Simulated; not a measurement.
**Ge in [Ar] 3d10 4s2 4p2: an all-electron calculation**

Wanted: eigenvalues, radial structure and energy terms of neutral germanium.

The numbers are computed with a radial shooting solver on a logarithmic mesh, Libxc functionals (scalar-relativistic Kohn-Sham, MS2 meta-GGA, spin-polarised, spherical densities, finite nucleus; open shells are filled with parallel spins first), except any that are marked as measured or tabulated.

### Step 1. The atom as given

| Property | Result |
| --- | --- |
| element | germanium (Z = 32) |
| charge | 0 |
| electrons | 32 |
| configuration | [Ar] 3d10 4s2 4p2 |
| nuclear rms radius | 4.0742 fm |

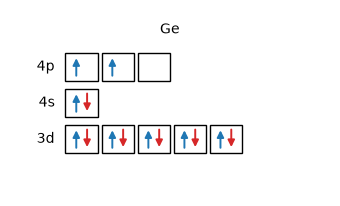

The shells outside the core, filled by Hund's rule for the drawing.

### Step 2. Self-consistent calculation

The run's settings:

```text
Z 32
configuration [Ar] 3d10 4s2 4p2 5s0 4d0 5p0 4f0
relativity scalar-relativistic
functional ms2,regtpss
spin polarised
nucleus finite rms 4.0742 fm
c 137.035999084
```

Launch:

```sh
$ python run_ks.py task.json out
```

The same process makes all the runs of this session.

What does the calculation give?

As calculated:

```
                        quantity                   value
                    total energy     -2098.89268 hartree
exchange-correlation share of it                  3.79 %
                            −T/E                  1.0181
          highest occupied level        4p up, -4.529 eV
    most extended occupied level  4p up, <r> = 2.82 bohr
 radius at density 0.001 e/bohr³               4.42 bohr
    maxima of the radial density                       3
         ionisation energy, NIST         7.899 (exp.) eV
```

**Reading.** The radial density shows 3 maxima for 4 occupied principal shells; where shells overlap, one shows as a shoulder or not at all. −T/E is 1.018: with relativity the kinetic term as defined here no longer equals −E. Minus the highest eigenvalue, 4.529 eV, is 57 % of the tabulated ionisation energy (7.899 eV); the potential of a semilocal functional falls off too fast, so its top eigenvalue is too shallow. Open shells are spherical and high-spin; term and fine-structure splittings are not resolved.

**Sources of the measured values.**

NIST reports: ionisation energy of Ge 7.89944 eV.

The run behind this took 0.2 s on one thread of AMD EPYC 7R43. The host was shared, so the time is rough.
